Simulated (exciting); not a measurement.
Consider CeO2, space group Fm-3m.

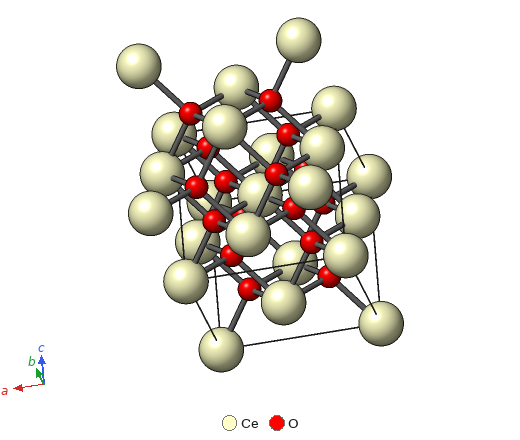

The structure (cerium light yellow, oxygen red). 1×2×1 conventional cells are drawn. Some periodic images of atoms are drawn too.

```cif
data_structure
_symmetry_space_group_name_H-M 'P 1'
_symmetry_Int_Tables_number 1
_cell_length_a 3.8235
_cell_length_b 3.8235
_cell_length_c 3.8235
_cell_angle_alpha 60.000
_cell_angle_beta 60.000
_cell_angle_gamma 60.000
_cell_volume 39.53
loop_
_atom_site_label
_atom_site_type_symbol
_atom_site_fract_x
_atom_site_fract_y
_atom_site_fract_z
_atom_site_occupancy
Ce1 Ce 0.00000 0.00000 0.00000 1
O2 O 0.75000 0.75000 0.75000 1
O3 O 0.25000 0.25000 0.25000 1
```

Absorber: atom 1, with 8 O at 2.34 Å (cubic, site symmetry m-3m). Method: exciting, all-electron LAPW+lo, PBE, exchange and screened direct term (singlet BSE), 4×4×4 shifted k points, 28 conduction bands, |G+q| up to 3 bohr⁻¹ (2 in the exchange term), full RPA screening with nempty = 49, Lorentzian half width 1.74 eV.

Predict the Ce L₃ near-edge structure at this level.

Bound core exciton? No bright one: the first bright state (over 5 % of the brightest) lies at 3.47 eV from the Kohn–Sham onset; weaker or dark states reach down to -4.16 eV. Maxima (height): 8.7 eV (1.00) and 19.9 eV (0.33).

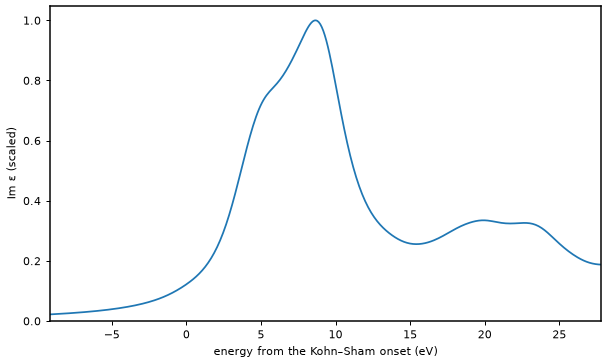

Energy from the Kohn–Sham onset, core level to the lowest empty state found on the meshes used; Im ε in relative units.

A mesh of 64 points doesn't converge binding energies, and fine structure above the first lines is partly noise of the mesh. Exchange and the short-range direct term aren't converged in the kernel cutoff. The zero comes from the shifted mesh, which comes near the band minimum without meeting it. The conduction states carry no spin here, so the exchange coupling to the spinor core hole is only partly held. This core level is treated alone, with no coupling to its spin–orbit partner. The Kohn–Sham onset, 5628 eV, is no photon energy (tabulated edge of the element: 5723 eV): the scale needs a rigid shift. No quasiparticle correction widens the gap or stretches the bands. Vibrations and energy-dependent lifetimes are left out. The structure is a published determination, not relaxed.

Measured cost of this study's runs, whether or not they are used above (exciting, PBE, LAPW, CeO2, 3 atoms), all on 4 MPI ranks of Arm Neoverse V1, shared host:

| run | k-mesh | empty bands | runs | wall time |
| --- | --- | --- | --- | --- |
| SCF | 5×5×5 | – | 2 | 33 to 38 s each |
| core-level BSE | 4×4×4 | 28 | 1 | 12 min |

Each time is that of one step. Some steps read the files of earlier runs, which need not all be listed here.

[Banner, clock and machine lines of the logs are left out without a mark of their own.]

[Logs are printed without paths, hosts, clocks, repeated set-up lines and the standing remarks that a program may print on its own settings, such as how far it seeks lower states.]

[Hosts, paths, dates, database ids (printed as entryN), source tags and the programs' standing remarks are cut or masked in the printed files.]
